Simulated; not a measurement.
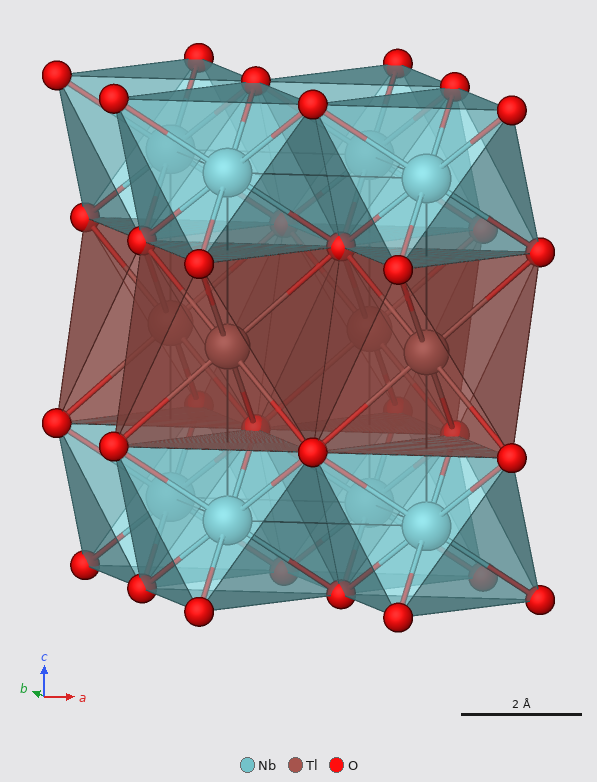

*The starting structure (polyhedral view of the cell of the calculation, seen slightly off an axis; polyhedra are completed across the faces of the cell). An atom can appear more than once, as a periodic image.*

**Run report: NbTlO$_{2}$, geometry relaxation (part 1 of 2)**

System: NbTlO$_{2}$ (P-3m1, 4 atoms in the cell).
Method: DFT PBE, scalar-relativistic, plane waves, PAW, no spin polarisation.

The structure was made by a generator, so it may or may not be a known phase.

The input
```yaml
crystal:
  lattice:
    - [3.43449339, 0.0, 0.0]
    - [-1.7172467, 2.97435853, 0.0]
    - [0.0, 0.0, 5.86917032]
  atoms:
    - { symbol: Nb, position: [0.0, 0.0, 0.0] }
    - { symbol: Tl, position: [0.0, 0.0, 0.5] }
    - { symbol: O, position: [0.66666667, 0.33333333, 0.77636456] }
    - { symbol: O, position: [0.33333333, 0.66666667, 0.22363544] }
basis:
  ecutwfc: 420
kpoints:
  mp_grid: { grid: [6, 6, 4] }
hamiltonian:
  xc: pbe
scf:
  occupations: { method: gaussian, width: 0.1 }
  lower_state_search: "off"
output:
  forces: true
  stress: true
  eigenvalues: true
relax:
  adjacent_minimum: "off"
  f_tol: 0.04
  max_steps: 70
  cell: { stress_tol: 0.4 }
```

Machine: 1 thread of AMD EPYC (Zen 5), 16 GiB of memory available, shared host.

Launched with:
```bash
dft run input.yaml --threads 1 --pin off --max-ram 2560MiB --backend cpu --events-out ev --progress --plain --runs-dir out
```

What the program printed
```
Engine: dft, x86_64-unknown-linux-gnu
Pseudopotentials: kind: paw
Pseudopotential: Nb, paw, valence charge 13, recommended cutoff 420 eV (normal), Nb.paw
Pseudopotential: Tl, paw, valence charge 13, recommended cutoff 420 eV (normal), Tl.paw
Pseudopotential: O, paw, valence charge 6, recommended cutoff 420 eV (normal), O.paw
Functional definition: PBE
  parameter kappa = 0.804
  parameter beta = 0.06672455060314922
  exchange = pbe_x(kappa = kappa, mu = beta*pi^2/3)
  correlation = pbe_c(beta = beta)
Crystal: 4 atoms, lattice volume = 59.956 Å³
Basis set: ecut = 420 eV, 1147 PW (Γ), exchange–correlation on 48×48×80 points (8 copies of the dense FFT grid, shifted against one another)
Bands: 23, of which v1, the nominal top of the filled ones, is band 19 counted from 1 (18 counted from 0)
Symmetry: 12 space group operations
Space group: P-3m1 (ITA 164), of the structure as read, at distance tolerance 3.9e-5 Å
k-points: 24 of 144
Non-local potential: Nb, projectors of the file, l = 0: 3, l = 1: 2, l = 2: 2, l = 3: 1
Non-local potential: Tl, projectors of the file, l = 0: 2, l = 1: 2, l = 2: 2, l = 3: 1
Non-local potential: O, projectors of the file, l = 0: 2, l = 1: 2, l = 2: 1
PAW form: soft (Blöchl's): semilocal exchange-correlation on the pseudo side does not see the compensation charge
PAW one-centre angular grid: Nb, 590 points (default); XC on 64 Gauss nodes
PAW one-centre angular grid: Tl, 590 points (default); XC on 64 Gauss nodes
PAW one-centre angular grid: O, 110 points (default); XC on 64 Gauss nodes
Initial density: superposition of atomic densities (neutral atoms: chi_scale 0, normalization atom), corrected by the library's trained network
Initial wavefunctions: pseudopotential atomic-orbital guess
Functional: x = pbe(κ = 0.804, μ = 0.2195149727645171), c = pbe(β = 0.06672455060314922)
SCF iter   1: F=—  HF=-17129.938845 eV  |F-HF|=—  |Δ(HF+E_count)|=         —  Δρ=6.82e-3  dr2=5.00e-2  ethr=1.77e-3  ⟨swp⟩=5.3  Hψ=2464  notcnv=0
preconditioner: auto → Kerker (q_TF=auto, 2.529 Å⁻¹)  [metal: Δε(μ)=0.032 eV  Ē_g=10.088 eV  σ=0.100 eV  W_gap=0.18  n_scr=22 (ndim 8)  ℏωp=26.3 eV  f_vac=0.003  D(μ)=3.77/eV (n_scr^D=36)]
SCF iter   2: F=—  HF=-17129.933347 eV  |F-HF|=—  |Δ(HF+E_count)|=   5.50e-3  Δρ=3.48e-3  dr2=1.71e-2  ethr=1.32e-4  ⟨swp⟩=1.0  Hψ=744  notcnv=0
SCF iter   3: F=—  HF=-17129.930736 eV  |F-HF|=—  |Δ(HF+E_count)|=   2.61e-3  Δρ=5.87e-4  dr2=7.51e-4  ethr=4.49e-5  ⟨swp⟩=2.0  Hψ=627  notcnv=0
SCF iter   4: F=—  HF=-17129.930579 eV  |F-HF|=—  |Δ(HF+E_count)|=   1.57e-4  Δρ=2.11e-4  dr2=9.14e-5  ethr=1.98e-6  ⟨swp⟩=2.0  Hψ=683  notcnv=0
SCF iter   5: F=—  HF=-17129.930557 eV  |F-HF|=—  |Δ(HF+E_count)|=   2.16e-5  Δρ=9.84e-5  dr2=8.99e-6  ethr=2.40e-7  ⟨swp⟩=2.0  Hψ=720  notcnv=0
SCF iter   6: F=—  HF=-17129.930556 eV  |F-HF|=—  |Δ(HF+E_count)|=   8.55e-7  Δρ=3.16e-5  dr2=6.39e-7  ethr=2.37e-8  ⟨swp⟩=2.0  Hψ=744  notcnv=0
SCF iter   7: F=-17129.930556 eV  HF=-17129.930556 eV  |F-HF|=3.99e-9  |Δ(HF+E_count)|=   6.49e-8  Δρ=8.38e-6  dr2=5.94e-8  ethr=2.63e-10  ⟨swp⟩=4.4  Hψ=2031  notcnv=0
SCF 1 converged in 7 iterations: F = -17129.930556 eV  dr2 = 5.94e-8
  greatest PAW one-centre occupation: 0.998 electrons in one spin orbital (limit 2), on the Nb atom at site 0 (counted from 0), in its partial waves of l = 0
relax step   1: F+E_penalty+E_count = -17129.93055625 eV  Δ(F+E_penalty+E_count) = +0.000e0 eV  max|allowed force component| = 3.384e0 eV/Å  Δτ_max = 0.0000 Å  P = -5.467 GPa  Ω = 59.956 Å³  (7 SCF iters, dr2 threshold 1.00e-7 eV, accepted)
Crystal: 4 atoms, lattice volume = 59.100 Å³
Basis set: ecut = 420 eV, 1159 PW (Γ), exchange–correlation on 48×48×80 points (8 copies of the dense FFT grid, shifted against one another)
Initial density: handed on by an earlier stage of this run
Initial wavefunctions: those handed on with the density
iter 1 solved again at ethr=2.72e-3 eV; its pass at ethr=3.10e-3 eV (dr2=1.03e0 eV) is discarded
SCF iter   1: F=—  HF=-17131.396802 eV  |F-HF|=—  |Δ(HF+E_count)|=         —  Δρ=3.22e-2  dr2=1.06e0  ethr=2.72e-3  ⟨swp⟩=1.0  Hψ=3282  notcnv=0
preconditioner: auto → Kerker (q_TF=auto, 2.535 Å⁻¹)  [metal: Δε(μ)=0.050 eV  Ē_g=10.810 eV  σ=0.100 eV  W_gap=0.27  n_scr=22 (ndim 8)  ℏωp=26.5 eV  f_vac=0.001  D(μ)=2.16/eV (n_scr^D=22)]
SCF iter   2: F=—  HF=-17131.292382 eV  |F-HF|=—  |Δ(HF+E_count)|=   1.04e-1  Δρ=1.39e-2  dr2=3.25e-1  ethr=2.72e-3  ⟨swp⟩=1.8  Hψ=582  notcnv=0
SCF iter   3: F=—  HF=-17131.249716 eV  |F-HF|=—  |Δ(HF+E_count)|=   4.27e-2  Δρ=3.26e-3  dr2=3.56e-2  ethr=8.56e-4  ⟨swp⟩=2.0  Hψ=651  notcnv=0
SCF iter   4: F=—  HF=-17131.243585 eV  |F-HF|=—  |Δ(HF+E_count)|=   6.13e-3  Δρ=1.20e-3  dr2=1.60e-3  ethr=9.36e-5  ⟨swp⟩=1.3  Hψ=664  notcnv=0
SCF iter   5: F=—  HF=-17131.243410 eV  |F-HF|=—  |Δ(HF+E_count)|=   1.75e-4  Δρ=3.22e-4  dr2=5.08e-5  ethr=4.22e-6  ⟨swp⟩=2.0  Hψ=736  notcnv=0
SCF iter   6: F=—  HF=-17131.243458 eV  |F-HF|=—  |Δ(HF+E_count)|=   4.78e-5  Δρ=5.97e-5  dr2=2.36e-6  ethr=1.34e-7  ⟨swp⟩=2.2  Hψ=814  notcnv=0
SCF iter   7: F=—  HF=-17131.243459 eV  |F-HF|=—  |Δ(HF+E_count)|=   1.46e-6  Δρ=1.92e-5  dr2=4.21e-7  ethr=1.05e-9  ⟨swp⟩=5.2  Hψ=2359  notcnv=0
SCF iter   8: F=-17131.243460 eV  HF=-17131.243460 eV  |F-HF|=2.05e-8  |Δ(HF+E_count)|=   2.23e-7  Δρ=5.88e-6  dr2=2.38e-8  ethr=1.05e-9  ⟨swp⟩=4.4  Hψ=1844  notcnv=0
SCF 2 converged in 8 iterations: F = -17131.243460 eV  dr2 = 2.38e-8
[... from here on the iterations of each SCF are left out, up to the last one ...]
relax step   2: F+E_penalty+E_count = -17131.24345959 eV  Δ(F+E_penalty+E_count) = -1.313e0 eV  max|allowed force component| = 2.097e0 eV/Å  Δτ_max = 0.1966 Å  P = -3.225 GPa  Ω = 59.100 Å³  energy of the carried Pulay correction = +2.232e-3 eV  (8 SCF iters, dr2 threshold 4.00e-7 eV, accepted)
Crystal: 4 atoms, lattice volume = 57.867 Å³
Basis set: ecut = 420 eV, 1161 PW (Γ), exchange–correlation on 48×48×80 points (8 copies of the dense FFT grid, shifted against one another)
preconditioner: auto → Kerker (q_TF=auto, 2.544 Å⁻¹)  [metal: Δε(μ)=0.023 eV  Ē_g=11.375 eV  σ=0.100 eV  W_gap=0.13  n_scr=22 (ndim 8)  ℏωp=26.7 eV  f_vac=0.001  D(μ)=4.80/eV (n_scr^D=54)]
SCF 3 converged in 9 iterations: F = -17132.187080 eV  dr2 = 1.18e-8
relax step   3: F+E_penalty+E_count = -17132.18708031 eV  Δ(F+E_penalty+E_count) = -9.436e-1 eV  max|allowed force component| = 5.400e-1 eV/Å  Δτ_max = 0.1798 Å  P = +4.561 GPa  Ω = 57.867 Å³  energy of the carried Pulay correction = +5.503e-3 eV  (9 SCF iters, dr2 threshold 4.00e-7 eV, accepted)
Crystal: 4 atoms, lattice volume = 60.576 Å³
Basis set: ecut = 420 eV, 1221 PW (Γ), exchange–correlation on 48×48×80 points (8 copies of the dense FFT grid, shifted against one another)
preconditioner: auto → Kerker (q_TF=auto, 2.524 Å⁻¹)  [metal: Δε(μ)=0.063 eV  Ē_g=10.996 eV  σ=0.100 eV  W_gap=0.31  n_scr=22 (ndim 8)  ℏωp=26.1 eV  f_vac=0.008  D(μ)=3.52/eV (n_scr^D=36)]
SCF 4 converged in 7 iterations: F = -17132.394191 eV  dr2 = 1.25e-7
relax step   4: F+E_penalty+E_count = -17132.39419141 eV  Δ(F+E_penalty+E_count) = -2.071e-1 eV  max|allowed force component| = 9.787e-2 eV/Å  Δτ_max = 0.0608 Å  P = +1.094 GPa  Ω = 60.576 Å³  energy of the carried Pulay correction = -1.597e-3 eV  (7 SCF iters, dr2 threshold 4.00e-7 eV, accepted)
Crystal: 4 atoms, lattice volume = 61.554 Å³
Basis set: ecut = 420 eV, 1247 PW (Γ), exchange–correlation on 48×48×80 points (8 copies of the dense FFT grid, shifted against one another)
preconditioner: auto → Resta (q_TF=auto, 2.518 Å⁻¹)  ε∞=6.6  [insulator: Δε(μ)=0.184 eV  Ē_g=10.917 eV  σ=0.100 eV  W_gap=0.56  n_scr=22 (ndim 8)  ℏωp=25.9 eV  f_vac=0.008  D(μ)=2.44/eV (n_scr^D=22)  ε∞_Penn≈6.6]
SCF 5 converged in 6 iterations: F = -17132.501870 eV  dr2 = 7.85e-8
relax step   5: F+E_penalty+E_count = -17132.50186958 eV  Δ(F+E_penalty+E_count) = -1.077e-1 eV  max|allowed force component| = 2.866e-2 eV/Å  Δτ_max = 0.0028 Å  P = -0.564 GPa  Ω = 61.554 Å³  energy of the carried Pulay correction = -4.082e-3 eV  (6 SCF iters, dr2 threshold 4.00e-7 eV, accepted)
Crystal: 4 atoms, lattice volume = 60.637 Å³
Basis set: ecut = 420 eV, 1175 PW (Γ), exchange–correlation on 48×48×80 points (8 copies of the dense FFT grid, shifted against one another)
preconditioner: auto → Kerker (q_TF=auto, 2.524 Å⁻¹)  [metal: Δε(μ)=0.045 eV  Ē_g=11.020 eV  σ=0.100 eV  W_gap=0.25  n_scr=22 (ndim 8)  ℏωp=26.1 eV  f_vac=0.007  D(μ)=2.19/eV (n_scr^D=22)]
SCF 6 converged in 8 iterations: F = -17132.529945 eV  dr2 = 3.58e-8
relax step   6: F+E_penalty+E_count = -17132.52994509 eV  Δ(F+E_penalty+E_count) = -2.808e-2 eV  max|allowed force component| = 1.262e-1 eV/Å  Δτ_max = 0.0284 Å  P = +0.418 GPa  Ω = 60.637 Å³  energy of the carried Pulay correction = -1.753e-3 eV  (8 SCF iters, dr2 threshold 4.00e-7 eV, accepted)
Crystal: 4 atoms, lattice volume = 60.969 Å³
Basis set: ecut = 420 eV, 1163 PW (Γ), exchange–correlation on 48×48×80 points (8 copies of the dense FFT grid, shifted against one another)
preconditioner: auto → Kerker (q_TF=auto, 2.522 Å⁻¹)  [metal: Δε(μ)=0.092 eV  Ē_g=11.002 eV  σ=0.100 eV  W_gap=0.47  n_scr=22 (ndim 8)  ℏωp=26.0 eV  f_vac=0.007  D(μ)=2.03/eV (n_scr^D=10)]
SCF 7 converged in 7 iterations: F = -17132.537969 eV  dr2 = 3.96e-8
relax step   7: F+E_penalty+E_count = -17132.53796889 eV  Δ(F+E_penalty+E_count) = -8.024e-3 eV  max|allowed force component| = 1.779e-2 eV/Å  Δτ_max = 0.0011 Å  P = -0.694 GPa  Ω = 60.969 Å³  energy of the carried Pulay correction = -2.600e-3 eV  (7 SCF iters, dr2 threshold 4.00e-7 eV, accepted)
Crystal: 4 atoms, lattice volume = 60.583 Å³
preconditioner: auto → Resta (q_TF=auto, 2.524 Å⁻¹)  ε∞=6.6  [insulator: Δε(μ)=0.121 eV  Ē_g=11.036 eV  σ=0.100 eV  W_gap=0.58  n_scr=22 (ndim 8)  ℏωp=26.1 eV  f_vac=0.007  D(μ)=1.87/eV (n_scr^D=10)  ε∞_Penn≈6.6]
SCF 8 converged in 6 iterations: F = -17132.539734 eV  dr2 = 3.11e-9
relax step   8: F+E_penalty+E_count = -17132.53973356 eV  Δ(F+E_penalty+E_count) = -1.765e-3 eV  max|allowed force component| = 2.366e-2 eV/Å  Δτ_max = 0.0032 Å  P = +0.103 GPa  Ω = 60.583 Å³  energy of the carried Pulay correction = -1.615e-3 eV  (6 SCF iters, dr2 threshold 4.00e-7 eV, accepted)
Basis set: ecut = 420 eV, 1163 PW (Γ), exchange–correlation on 48×48×96 points (8 copies of the dense FFT grid, shifted against one another)
Initial wavefunctions: pseudopotential atomic-orbital guess (no wavefunctions were taken with the density)
preconditioner: auto → Resta (q_TF=auto, 2.524 Å⁻¹)  ε∞=6.6  [insulator: Δε(μ)=0.119 eV  Ē_g=11.039 eV  σ=0.100 eV  W_gap=0.57  n_scr=22 (ndim 8)  ℏωp=26.1 eV  f_vac=0.008  D(μ)=1.87/eV (n_scr^D=10)  ε∞_Penn≈6.6]
SCF 9 converged in 6 iterations: F = -17132.665844 eV  dr2 = 1.17e-9
relax step   9: F+E_penalty+E_count = -17132.66584365 eV  Δ(F+E_penalty+E_count) = -1.261e-1 eV  max|allowed force component| = 1.741e-2 eV/Å  Δτ_max = 0.0000 Å  P = +2.256 GPa  Ω = 60.583 Å³  stress off target by 5.99e0 GPa  SCF on the basis re-selected at this cell (its energy is not comparable with the rows above)  (6 SCF iters)
basis re-selected at this cell: Δ(F+E_penalty+E_count) = -1.261e-1 eV, ΔP = +2.153 GPa vs the last step (what re-selecting the basis moved, of the pressure what is left beyond the Pulay correction that the steps carried, after the strain that the cell walked since its last selection, with what the two solves' SCF thresholds leave and, on support functions, any second-order correction that the steps lacked; it is no measure of the basis error at this ecutwfc). The dense FFT grid was sized anew with the basis: this SCF ran on 24×24×48 points, the steps before it on 24×24×40, so part of this shift can come from that change (see relax.cell in the input reference). This SCF's stress stands 5.99e0 GPa from its target on what of the cell is left free (relax.cell.stress_tol is 4.00e-1 GPa) and its largest allowed force component is 1.74e-2 eV/Å (relax.f_tol is 4.00e-2 eV/Å): not within both, so this SCF does not close the relaxation
Crystal: 4 atoms, lattice volume = 61.852 Å³
Basis set: ecut = 420 eV, 1189 PW (Γ), exchange–correlation on 48×48×96 points (8 copies of the dense FFT grid, shifted against one another)
preconditioner: auto → LDOS  [insulator: Δε(μ)=0.105 eV  Ē_g=10.991 eV  σ=0.100 eV  W_gap=0.52  n_scr=22 (ndim 8)  ℏωp=25.9 eV  f_vac=0.012  D(μ)=1.67/eV (n_scr^D=4)  ε∞_Penn≈6.5  β→1.0]
SCF 10 converged in 5 iterations: F = -17132.712540 eV  dr2 = 3.06e-7
relax step  10: F+E_penalty+E_count = -17132.71254036 eV  Δ(F+E_penalty+E_count) = -4.670e-2 eV  max|allowed force component| = 9.367e-3 eV/Å  Δτ_max = 0.0108 Å  P = +1.076 GPa  Ω = 61.852 Å³  energy of the carried Pulay correction = -3.551e-3 eV  (5 SCF iters, dr2 threshold 4.00e-7 eV, accepted)
Crystal: 4 atoms, lattice volume = 63.143 Å³
Basis set: ecut = 420 eV, 1249 PW (Γ), exchange–correlation on 48×48×96 points (8 copies of the dense FFT grid, shifted against one another)
preconditioner: auto → LDOS  [insulator: Δε(μ)=0.130 eV  Ē_g=10.957 eV  σ=0.100 eV  W_gap=0.57  n_scr=22 (ndim 8)  ℏωp=25.6 eV  f_vac=0.016  D(μ)=1.59/eV (n_scr^D=4)  ε∞_Penn≈6.5  β→1.0]
SCF 11 converged in 5 iterations: F = -17132.726027 eV  dr2 = 2.03e-7
relax step  11: F+E_penalty+E_count = -17132.72602724 eV  Δ(F+E_penalty+E_count) = -1.349e-2 eV  max|allowed force component| = 6.434e-2 eV/Å  Δτ_max = 0.0137 Å  P = +0.252 GPa  Ω = 63.143 Å³  energy of the carried Pulay correction = -7.789e-3 eV  (5 SCF iters, dr2 threshold 4.00e-7 eV, accepted)
Crystal: 4 atoms, lattice volume = 63.709 Å³
preconditioner: auto → LDOS  [metal: Δε(μ)=0.128 eV  Ē_g=10.949 eV  σ=0.100 eV  W_gap=0.49  n_scr=22 (ndim 8)  ℏωp=25.5 eV  f_vac=0.016  D(μ)=1.40/eV (n_scr^D=4)  β→1.0]
SCF 12 converged in 6 iterations: F = -17132.725474 eV  dr2 = 8.73e-8
relax step  12: F+E_penalty+E_count = -17132.72547441 eV  Δ(F+E_penalty+E_count) = +5.528e-4 eV  max|allowed force component| = 1.247e-2 eV/Å  Δτ_max = 0.0113 Å  P = -0.033 GPa  Ω = 63.709 Å³  energy of the carried Pulay correction = -9.846e-3 eV  (6 SCF iters, dr2 threshold 2.59e-7 eV, accepted)
Basis set: ecut = 420 eV, 1249 PW (Γ), exchange–correlation on 48×48×108 points (8 copies of the dense FFT grid, shifted against one another)
preconditioner: auto → LDOS  [insulator: Δε(μ)=0.125 eV  Ē_g=10.926 eV  σ=0.100 eV  W_gap=0.52  n_scr=22 (ndim 8)  ℏωp=25.5 eV  f_vac=0.014  D(μ)=1.45/eV (n_scr^D=4)  ε∞_Penn≈6.4  β→1.0]
SCF 13 converged in 5 iterations: F = -17132.741112 eV  dr2 = 6.80e-10
relax step  13: F+E_penalty+E_count = -17132.74111156 eV  Δ(F+E_penalty+E_count) = -1.564e-2 eV  max|allowed force component| = 1.502e-2 eV/Å  Δτ_max = 0.0000 Å  P = +0.109 GPa  Ω = 63.709 Å³  stress off target by 6.15e-1 GPa  SCF on the basis re-selected at this cell (its energy is not comparable with the rows above)  (5 SCF iters)
basis re-selected at this cell: Δ(F+E_penalty+E_count) = -1.564e-2 eV, ΔP = +0.142 GPa vs the last step (what re-selecting the basis moved, of the pressure what is left beyond the Pulay correction that the steps carried, after the strain that the cell walked since its last selection, with what the two solves' SCF thresholds leave and, on support functions, any second-order correction that the steps lacked; it is no measure of the basis error at this ecutwfc). The dense FFT grid was sized anew with the basis: this SCF ran on 24×24×54 points, the steps before it on 24×24×48, so part of this shift can come from that change (see relax.cell in the input reference). This SCF's stress stands 6.15e-1 GPa from its target on what of the cell is left free (relax.cell.stress_tol is 4.00e-1 GPa) and its largest allowed force component is 1.50e-2 eV/Å (relax.f_tol is 4.00e-2 eV/Å): not within both, so this SCF does not close the relaxation
Crystal: 4 atoms, lattice volume = 64.172 Å³
preconditioner: auto → LDOS  [metal: Δε(μ)=0.125 eV  Ē_g=10.923 eV  σ=0.100 eV  W_gap=0.49  n_scr=24 (ndim 8)  ℏωp=25.4 eV  f_vac=0.017  D(μ)=1.43/eV (n_scr^D=4)  β→1.0]
SCF 14 converged in 5 iterations: F = -17132.741324 eV  dr2 = 2.73e-7
relax step  14: F+E_penalty+E_count = -17132.74132433 eV  Δ(F+E_penalty+E_count) = -2.128e-4 eV  max|allowed force component| = 1.285e-3 eV/Å  Δτ_max = 0.0077 Å  P = +0.059 GPa  Ω = 64.172 Å³  energy of the carried Pulay correction = -1.192e-3 eV  (5 SCF iters, dr2 threshold 4.00e-7 eV, accepted)
iter 1 solved again at ethr=3.74e-8 eV; its pass at ethr=3.10e-3 eV (dr2=1.42e-5 eV) is discarded
SCF iter   1: F=—  HF=-17132.742613 eV  |F-HF|=—  |Δ(HF+E_count)|=         —  Δρ=1.11e-4  dr2=1.00e-6  ethr=3.74e-8  ⟨swp⟩=3.4  Hψ=3967  notcnv=0
preconditioner: auto → LDOS  [insulator: Δε(μ)=0.124 eV  Ē_g=10.914 eV  σ=0.100 eV  W_gap=0.51  n_scr=24 (ndim 8)  ℏωp=25.4 eV  f_vac=0.016  D(μ)=1.45/eV (n_scr^D=4)  ε∞_Penn≈6.4  β→1.0]
SCF iter   2: F=—  HF=-17132.742641 eV  |F-HF|=—  |Δ(HF+E_count)|=   2.81e-5  Δρ=3.27e-5  dr2=1.14e-6  ethr=2.64e-9  ⟨swp⟩=2.0  Hψ=911  notcnv=0
SCF iter   3: F=—  HF=-17132.742641 eV  |F-HF|=—  |Δ(HF+E_count)|=   3.18e-7  Δρ=6.61e-6  dr2=2.06e-8  ethr=2.64e-9  ⟨swp⟩=2.0  Hψ=688  notcnv=0
SCF iter   4: F=-17132.742641 eV  HF=-17132.742641 eV  |F-HF|=8.44e-10  |Δ(HF+E_count)|=   1.75e-7  Δρ=1.16e-6  dr2=9.26e-10  ethr=6.74e-12  ⟨swp⟩=2.8  Hψ=2209  notcnv=0
SCF 15 converged in 4 iterations: F = -17132.742641 eV  dr2 = 9.26e-10
relax step  15: F+E_penalty+E_count = -17132.74264120 eV  Δ(F+E_penalty+E_count) = -1.317e-3 eV  max|allowed force component| = 7.830e-4 eV/Å  Δτ_max = 0.0000 Å  P = +0.067 GPa  Ω = 64.172 Å³  stress off target by 2.01e-1 GPa  SCF on the basis re-selected at this cell (its energy is not comparable with the rows above)  (4 SCF iters)
```

The PBE cell relaxation behind this (4 atoms in its input) took 14 s of wall time on one thread of AMD EPYC 9R45 (Zen 5). The machine was shared with other jobs. The program was a development build.
